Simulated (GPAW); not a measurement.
The Si K edge of atom 5 in SiS2 (I-42d), with 4 S at 2.13 Å (distorted tetrahedral, site symmetry -4), was computed in 2 ways: full core hole (charged cell) and half core hole. Program and functional: GPAW, LDA, Gaussian full width 0.9 eV up to 4 eV, rising linearly to 3.5 eV at 25 eV; cells of 6 atoms.

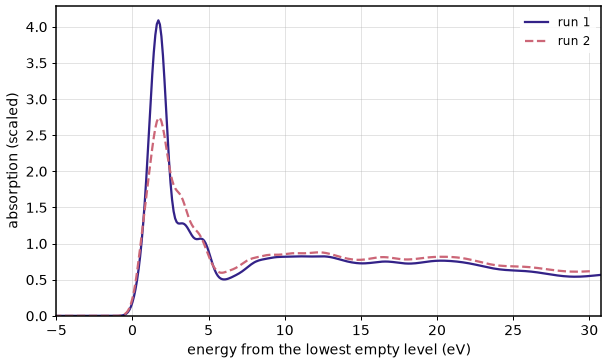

Each run is counted from its own lowest empty level or Fermi level and scaled to a mean of 1 over its first 20 eV.

Q: Which run is which?

Run 1: full core hole (charged cell) (area from −2 to 6 eV 9.5, main maxima 1.7 eV (4.09) and 12.4 eV (0.82)). Run 2: half core hole (area from −2 to 6 eV 8.7, main maxima 1.8 eV (2.74) and 12.2 eV (0.88)). 

Wall times of the underlying runs (GPAW, LDA, SiS2, 6 atoms, cutoff 430 eV), all on 2 MPI ranks of Arm Neoverse V2, shared host:

| run | k-mesh | spectrum's k-mesh | empty bands | core hole | wall time |
| --- | --- | --- | --- | --- | --- |
| SCF | 5×5×5 | – | – | – | 13 s |
| core-level spectrum | 4×4×4 | 5×5×5 | 79 | FCH | 64 s |
| core-level spectrum | 4×4×4 | 5×5×5 | 79 | HCH | 64 s |

[Hosts, paths, dates, database ids (printed as entryN), source tags and the programs' standing remarks are cut or masked in the printed files.]

[Lists of maxima count a maximum above −3 eV only where it reaches 4 % of the highest in the window and stands out from its surroundings by 2 % of it (1.5 % where it reaches 55 %); shoulders and weaker maxima are passed over, and of the rest the first, up to two pre-edge ones and the few strongest are named.]
